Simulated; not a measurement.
# Al2H2 (triplet): the correlation ladder at distance Al1–Al2 = 2.300 Å, 6-31G, part 2 of 2

Gaussian basis; 6-31G, core rule «outside noble gas», up to 10 orbitals frozen. The steps go on from the part before.

## (10) CASSCF and MRCISD+Q, 4 electrons in 4 orbitals

File in.yaml:

```yaml
crystal:
  periodic: [false, false, false]
  atoms:
    - {symbol: Al, position_ang: [0.000000, 0.000000, 1.150006]}
    - {symbol: Al, position_ang: [0.000000, 0.000000, -1.150006]}
    - {symbol: H, position_ang: [0.000000, 0.000000, 2.724549]}
    - {symbol: H, position_ang: [0.000000, 0.000000, -2.724549]}
basis:
  gaussian: {orbitals: 6-31G}
magnetization: {spin_polarized: false, initial_magnetization: 2}
correlation: {method: fic_mrcisd_q, electrons: outside_noble_gas, active_space: {window: {electrons: 4, orbitals: 4}}}
```

Started as:

```
> dft run in.yaml --threads 1 --pin off --events-out ev --progress --plain --max-ram 2393MiB
```

The program printed:

```text
Functional definition: HF
  name "HF"
  cite "Fock, Z. Phys. 61, 126 (1930) doi:10.1007/BF01340294"
  parent pbe
  exchange = exact_x
  correlation = 0
340 factors; integrals over basis functions are off by at most 1.3e-4 eV
mean field evaluation 1: about -13192.9129 eV, gradient 8.2e0 eV
mean field evaluation 2: about -13192.9259 eV, gradient 8.3e0 eV
mean field evaluation 4: about -13193.5586 eV, gradient 3.8e-1 eV
mean field evaluation 8: about -13193.5604 eV, gradient 2.0e-4 eV
mean field evaluation 16: about -13193.5495 eV, gradient 3.1e-1 eV
mean field -13193.56040240 eV, -484.8544018718 hartree, gradient 2.7e-6 eV, S^2 2.000000; 2 other end points of the search recorded, 0 dependent functions left out
reference -13193.56040240 eV, -484.8544018718 hartree; 15, 13 occupied and 15, 17 virtual orbitals, 340 factors
state -13194.02554953 eV, -484.8714957136 hartree
contracted CI cycle   1: correlation 0.00000000 eV, 0.0000000000 hartree, residual 7.25e0 eV
contracted CI cycle   2: correlation -1.64705832 eV, -0.0605282768 hartree, residual 1.59e0 eV
contracted CI cycle   3: correlation -1.73879278 eV, -0.0638994562 hartree, residual 6.04e-1 eV
contracted CI cycle   4: correlation -1.75026311 eV, -0.0643209828 hartree, residual 2.23e-1 eV
contracted CI cycle   5: correlation -1.75198002 eV, -0.0643840783 hartree, residual 1.05e-1 eV
contracted CI cycle   6: correlation -1.75231564 eV, -0.0643964120 hartree, residual 4.60e-2 eV
contracted CI cycle   7: correlation -1.75237902 eV, -0.0643987413 hartree, residual 1.97e-2 eV
contracted CI cycle   8: correlation -1.75239019 eV, -0.0643991517 hartree, residual 7.29e-3 eV
contracted CI cycle   9: correlation -1.75239159 eV, -0.0643992032 hartree, residual 2.80e-3 eV
contracted CI cycle  10: correlation -1.75239180 eV, -0.0643992107 hartree, residual 1.06e-3 eV
state -13194.02554953 eV, -484.8714957136 hartree; corrected -13195.91382564 eV, -484.9408885807 hartree
state -13193.71968968 eV, -484.8602555712 hartree
contracted CI cycle   1: correlation 0.00000000 eV, 0.0000000000 hartree, residual 8.05e0 eV
contracted CI cycle   2: correlation -1.86315630 eV, -0.0684697312 hartree, residual 1.86e0 eV
contracted CI cycle   3: correlation -2.00270952 eV, -0.0735982174 hartree, residual 6.20e-1 eV
contracted CI cycle   4: correlation -2.01546974 eV, -0.0740671467 hartree, residual 1.98e-1 eV
contracted CI cycle   5: correlation -2.01687776 eV, -0.0741188906 hartree, residual 7.50e-2 eV
contracted CI cycle   6: correlation -2.01708103 eV, -0.0741263607 hartree, residual 2.55e-2 eV
contracted CI cycle   7: correlation -2.01710668 eV, -0.0741273033 hartree, residual 9.59e-3 eV
contracted CI cycle   8: correlation -2.01711022 eV, -0.0741274333 hartree, residual 3.79e-3 eV
contracted CI cycle   9: correlation -2.01711072 eV, -0.0741274518 hartree, residual 1.23e-3 eV
state -13193.71968968 eV, -484.8602555712 hartree; corrected -13195.91118143 eV, -484.9407914076 hartree
state -13194.02554953 eV, -484.8714957136 hartree; corrected -13195.91382564 eV, -484.9408885807 hartree
Total energy: -13195.91382564 eV, -484.9408885807 hartree
```

Run time: 2.5 s. Hardware: 1 thread of Arm Neoverse N1, shared host.

From the report: 10 determinants; active occupations 1.97, 1.00, 1.00, 0.03.

## (11) CASSCF and NEVPT2, 4 electrons in 4 orbitals

in.yaml: that of step 10 with these lines changed.

```diff
@@ -10,2 +10,2 @@
 magnetization: {spin_polarized: false, initial_magnetization: 2}
-correlation: {method: fic_mrcisd_q, electrons: outside_noble_gas, active_space: {window: {electrons: 4, orbitals: 4}}}
+correlation: {method: sc_nevpt2, electrons: outside_noble_gas, active_space: {window: {electrons: 4, orbitals: 4}}}
```

Same command.

The program printed:

```text
Functional definition: HF
  name "HF"
  cite "Fock, Z. Phys. 61, 126 (1930) doi:10.1007/BF01340294"
  parent pbe
  exchange = exact_x
  correlation = 0
340 factors; integrals over basis functions are off by at most 1.3e-4 eV
mean field evaluation 1: about -13192.9129 eV, gradient 8.2e0 eV
mean field evaluation 2: about -13192.9259 eV, gradient 8.3e0 eV
mean field evaluation 4: about -13193.5586 eV, gradient 3.8e-1 eV
mean field evaluation 8: about -13193.5604 eV, gradient 2.0e-4 eV
mean field evaluation 16: about -13193.5495 eV, gradient 3.1e-1 eV
mean field -13193.56040240 eV, -484.8544018718 hartree, gradient 2.7e-6 eV, S^2 2.000000; 2 other end points of the search recorded, 0 dependent functions left out
reference -13193.56040240 eV, -484.8544018718 hartree; 15, 13 occupied and 15, 17 virtual orbitals, 340 factors
state -13194.02554953 eV, -484.8714957136 hartree
state -13194.02554953 eV, -484.8714957136 hartree; corrected -13195.21754056 eV, -484.9153005760 hartree
state -13193.71968968 eV, -484.8602555712 hartree
state -13193.71968968 eV, -484.8602555712 hartree; corrected -13195.14222441 eV, -484.9125327583 hartree
state -13194.02554953 eV, -484.8714957136 hartree; corrected -13195.21754056 eV, -484.9153005760 hartree
Total energy: -13195.21754056 eV, -484.9153005760 hartree
```

Run time: 1.6 s. Hardware: 1 thread of Arm Neoverse N1, shared host.

From the report: 10 determinants; active occupations 1.97, 1.00, 1.00, 0.03.

## (12) CASSCF and MRCISD+Q, 8 electrons in 10 orbitals

in.yaml: that of step 11 with these lines changed.

```diff
@@ -10,2 +10,2 @@
 magnetization: {spin_polarized: false, initial_magnetization: 2}
-correlation: {method: sc_nevpt2, electrons: outside_noble_gas, active_space: {window: {electrons: 4, orbitals: 4}}}
+correlation: {method: fic_mrcisd_q, electrons: outside_noble_gas, active_space: {window: {electrons: 8, orbitals: 10}, shells: [{species: Al, l: s, shell: 3}, {species: Al, l: p, shell: 3}, {species: H, l: s, shell: 1}]}}
```

The command is unchanged.

The program printed:

```text
Functional definition: HF
  name "HF"
  cite "Fock, Z. Phys. 61, 126 (1930) doi:10.1007/BF01340294"
  parent pbe
  exchange = exact_x
  correlation = 0
590 factors; integrals over basis functions are off by at most 1.3e-7 eV
mean field evaluation 1: about -13192.9120 eV, gradient 8.2e0 eV
mean field evaluation 2: about -13192.9257 eV, gradient 8.3e0 eV
mean field evaluation 4: about -13193.5586 eV, gradient 3.8e-1 eV
mean field evaluation 8: about -13193.5605 eV, gradient 2.0e-4 eV
mean field evaluation 16: about -13193.5496 eV, gradient 3.1e-1 eV
mean field -13193.56054169 eV, -484.8544069907 hartree, gradient 2.8e-6 eV, S^2 2.000000; 2 other end points of the search recorded, 0 dependent functions left out
reference -13193.56054169 eV, -484.8544069907 hartree; 15, 13 occupied and 15, 17 virtual orbitals, 590 factors
state -13195.38905187 eV, -484.9216035004 hartree
contracted CI cycle   1: correlation 0.00000000 eV, 0.0000000000 hartree, residual 4.06e0 eV
contracted CI cycle   2: correlation -0.48896625 eV, -0.0179691784 hartree, residual 9.75e-1 eV
contracted CI cycle   3: correlation -0.51376271 eV, -0.0188804313 hartree, residual 2.36e-1 eV
contracted CI cycle   4: correlation -0.51507081 eV, -0.0189285032 hartree, residual 6.65e-2 eV
contracted CI cycle   5: correlation -0.51515217 eV, -0.0189314930 hartree, residual 1.62e-2 eV
contracted CI cycle   6: correlation -0.51515789 eV, -0.0189317033 hartree, residual 3.99e-3 eV
contracted CI cycle   7: correlation -0.51515824 eV, -0.0189317162 hartree, residual 1.03e-3 eV
state -13195.38905187 eV, -484.9216035004 hartree; corrected -13195.91442152 eV, -484.9409104789 hartree
Total energy: -13195.91442152 eV, -484.9409104789 hartree
Checks for a lower state left out: starts, orbital_swaps
```

Wall time 12 s (1 thread of Arm Neoverse N1, shared host); peak memory 0.51 GiB.

From the report: 5,464 determinants; active occupations 1.97, 1.96, 1.95, 0.98, 0.98, 0.07, 0.03, 0.03, 0.03, 0.01.

## (13) CASSCF and NEVPT2, 8 electrons in 10 orbitals

File in.yaml:

```yaml
crystal:
  periodic: [false, false, false]
  atoms:
    - {symbol: Al, position_ang: [0.000000, 0.000000, 1.150006]}
    - {symbol: Al, position_ang: [0.000000, 0.000000, -1.150006]}
    - {symbol: H, position_ang: [0.000000, 0.000000, 2.724549]}
    - {symbol: H, position_ang: [0.000000, 0.000000, -2.724549]}
basis:
  gaussian: {orbitals: 6-31G}
magnetization: {spin_polarized: false, initial_magnetization: 2}
correlation: {method: sc_nevpt2, electrons: outside_noble_gas, active_space: {window: {electrons: 8, orbitals: 10}, shells: [{species: Al, l: s, shell: 3}, {species: Al, l: p, shell: 3}, {species: H, l: s, shell: 1}]}}
```

Launched as before.

The program printed:

```text
Functional definition: HF
  name "HF"
  cite "Fock, Z. Phys. 61, 126 (1930) doi:10.1007/BF01340294"
  parent pbe
  exchange = exact_x
  correlation = 0
590 factors; integrals over basis functions are off by at most 1.3e-7 eV
mean field evaluation 1: about -13192.9120 eV, gradient 8.2e0 eV
mean field evaluation 2: about -13192.9257 eV, gradient 8.3e0 eV
mean field evaluation 4: about -13193.5586 eV, gradient 3.8e-1 eV
mean field evaluation 8: about -13193.5605 eV, gradient 2.0e-4 eV
mean field evaluation 16: about -13193.5496 eV, gradient 3.1e-1 eV
mean field -13193.56054169 eV, -484.8544069907 hartree, gradient 2.8e-6 eV, S^2 2.000000; 2 other end points of the search recorded, 0 dependent functions left out
reference -13193.56054169 eV, -484.8544069907 hartree; 15, 13 occupied and 15, 17 virtual orbitals, 590 factors
state -13195.38905187 eV, -484.9216035004 hartree
state -13195.38905187 eV, -484.9216035004 hartree; corrected -13195.74359826 eV, -484.9346328397 hartree
Total energy: -13195.74359826 eV, -484.9346328397 hartree
Checks for a lower state left out: starts, orbital_swaps
```

Wall time 8.5 s (1 thread of Arm Neoverse N1, shared host).

From the report: 5,464 determinants; active occupations 1.97, 1.96, 1.95, 0.98, 0.98, 0.07, 0.03, 0.03, 0.03, 0.01.

## (14) Full CI

in.yaml: that of step 13 with these lines changed.

```diff
@@ -10,2 +10,2 @@
 magnetization: {spin_polarized: false, initial_magnetization: 2}
-correlation: {method: sc_nevpt2, electrons: outside_noble_gas, active_space: {window: {electrons: 8, orbitals: 10}, shells: [{species: Al, l: s, shell: 3}, {species: Al, l: p, shell: 3}, {species: H, l: s, shell: 1}]}}
+correlation: {method: fci, electrons: outside_noble_gas}
```

Same command.

The program printed:

```text
Functional definition: HF
  name "HF"
  cite "Fock, Z. Phys. 61, 126 (1930) doi:10.1007/BF01340294"
  parent pbe
  exchange = exact_x
  correlation = 0
590 factors; integrals over basis functions are off by at most 1.3e-7 eV
mean field evaluation 1: about -13192.9120 eV, gradient 8.2e0 eV
mean field evaluation 2: about -13192.9257 eV, gradient 8.3e0 eV
mean field evaluation 4: about -13193.5586 eV, gradient 3.8e-1 eV
mean field evaluation 8: about -13193.5605 eV, gradient 2.0e-4 eV
mean field evaluation 16: about -13193.5496 eV, gradient 3.1e-1 eV
mean field -13193.56054169 eV, -484.8544069907 hartree, gradient 2.8e-6 eV, S^2 2.000000; 2 other end points of the search recorded, 0 dependent functions left out
mean field evaluation 32: about -13192.6732 eV, gradient 3.3e0 eV
10 core orbitals not correlated: weight in the atoms' cores, before any rotation towards them, 1.000 or more for the frozen orbitals, at most 0.000 for the correlated occupied ones
reference -13193.56054169 eV, -484.8544069907 hartree; 5, 3 occupied and 15, 17 virtual orbitals, 590 factors
state -13195.92004564 eV, -484.9411171615 hartree
Total energy: -13195.92004564 eV, -484.9411171615 hartree
```

It took 96 s on 1 thread of Arm Neoverse N1, shared host; peak memory 0.37 GiB.

From the report: 2,920,256 determinants, symmetry B1g.

## (15) Natural occupations

Natural occupations of the FCI state about the gap (report; correlated orbitals 1 to 10): 1.960, 1.950, 1.942, 0.972, 0.972, 0.069, 0.032, 0.032, 0.031, 0.010. The count of effectively unpaired electrons, Σ n²(2 − n)², is 2.06; a single determinant of this spin has 2.

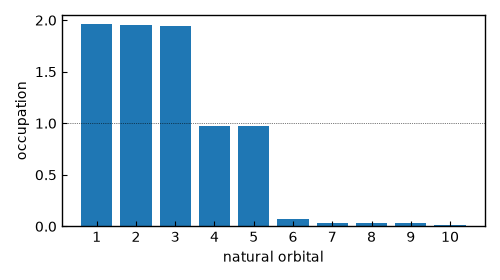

Natural occupations of the FCI state.

## (16) The ladder

The yardstick is full CI for this spin, exact in this basis with these frozen cores. Rows without a time come out of other runs: HF, MP2 and CCSD of CCSD(T), CCSDT of CCSDT(Q), CASSCF and MRCISD of the multireference runs.

Differences are taken before rounding.

```tsv
method	energy from the lowest ROHF (meV)	from FCI (meV)	time
ROHF	0.0	+2359.6	
UHF	-89.7	+2270.0	
RMP2	-1600.3	+759.4	
UMP2	-1626.4	+733.3	
CISD	-2169.0	+190.6	1.9 s
RCCSD	-2279.6	+80.1	
UCCSD	-2281.4	+78.3	
RCCSD(T)	-2330.7	+28.9	1.2 s
UCCSD(T)	-2330.6	+29.0	1.2 s
BCCD(T)	-2330.7	+29.0	1.4 s
RCCSDT	-2353.4	+6.3	
UCCSDT	-2353.4	+6.2	
CISDTQ	-2353.7	+5.9	14 s
RCCSDT(Q)	-2357.6	+2.0	5.5 s
UCCSDT(Q)	-2357.7	+1.9	5 s
CASSCF pair	-465.1	+1894.5	
NEVPT2 pair	-1657.1	+702.5	1.6 s
MRCISD pair	-2217.5	+142.1	
MRCISD+Q pair	-2353.4	+6.2	2.5 s
CASSCF valence	-1828.6	+531.0	
NEVPT2 valence	-2183.2	+176.4	8.5 s
MRCISD valence	-2343.8	+15.8	
MRCISD+Q valence	-2354.0	+5.6	12 s
FCI	-2359.6	0	96 s
```

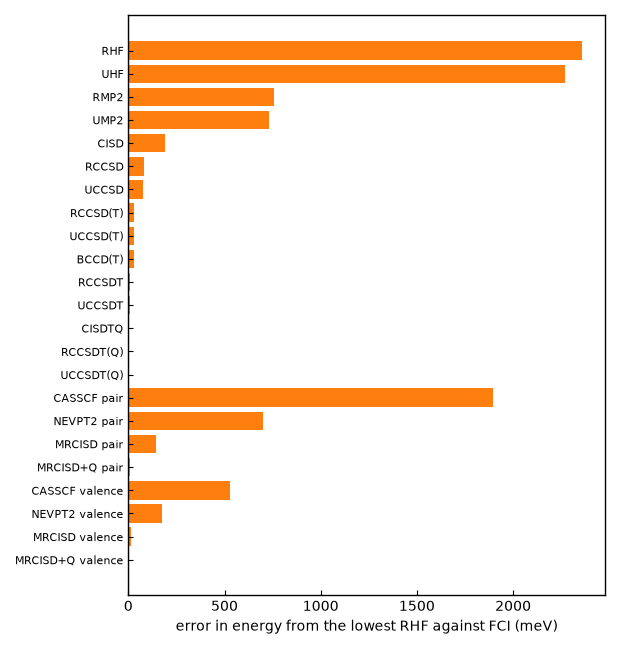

Deviations from FCI, method by method.

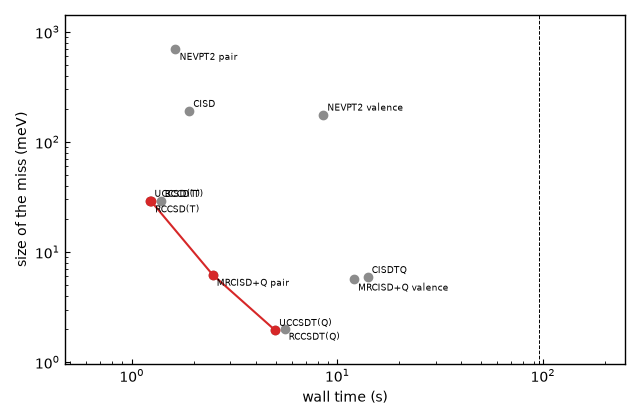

Miss against cost. Red marks the levels that no quicker level drawn beats (of those quicker than the yardstick), and the dashed line is the time of FCI. Times are from a shared host.

## (17) Results

The summary covers parts 1 to 2.

| quantity | value |
| --- | --- |
| FCI from the ROHF energy | -2.3596 eV |
| RMP2 from FCI | +759.4 meV |
| UMP2 from FCI | +733.3 meV |
| RCCSD from FCI | +80.1 meV |
| RCCSD(T) from FCI | +28.9 meV |
| UCCSD(T) from FCI | +29.0 meV |
| RCCSDT(Q) from FCI | +2.0 meV |
| UCCSDT(Q) from FCI | +1.9 meV |
| NEVPT2 pair from FCI | +702.5 meV |
| MRCISD+Q pair from FCI | +6.2 meV |
| NEVPT2 valence from FCI | +176.4 meV |
| levels within 1 kcal/mol (43 meV) | RCCSD(T), UCCSD(T), BCCD(T), RCCSDT, UCCSDT, CISDTQ, RCCSDT(Q), UCCSDT(Q), MRCISD+Q pair, MRCISD valence, MRCISD+Q valence |
| T1 diagnostic | 0.024 |
| effectively unpaired electrons | 2.06 |

RCCSD(T) lands +28.9 meV from the yardstick (1.2 % of the correlation energy). One determinant dominates. Of the multireference levels listed MRCISD+Q valence comes nearest in total energy (+5.6 meV), which doesn't show that its space is the better one. These misses are within one basis, not against nature; the frozen cores of restricted and unrestricted runs differ, which can shift their rows.

Levels on UHF freeze UHF's core orbitals, full CI those of ROHF, so the U rows can settle a little off it for that reason alone.

With open shells the CI space here admits some triples and quadruples, so it is larger than plain CISD.

For cost: UCCSDT(Q) gets within 1.9 meV in 5 s, where FCI took 96 s; the quickest level in the cost chart, UCCSD(T), takes 1.2 s and misses by 29.0 meV.
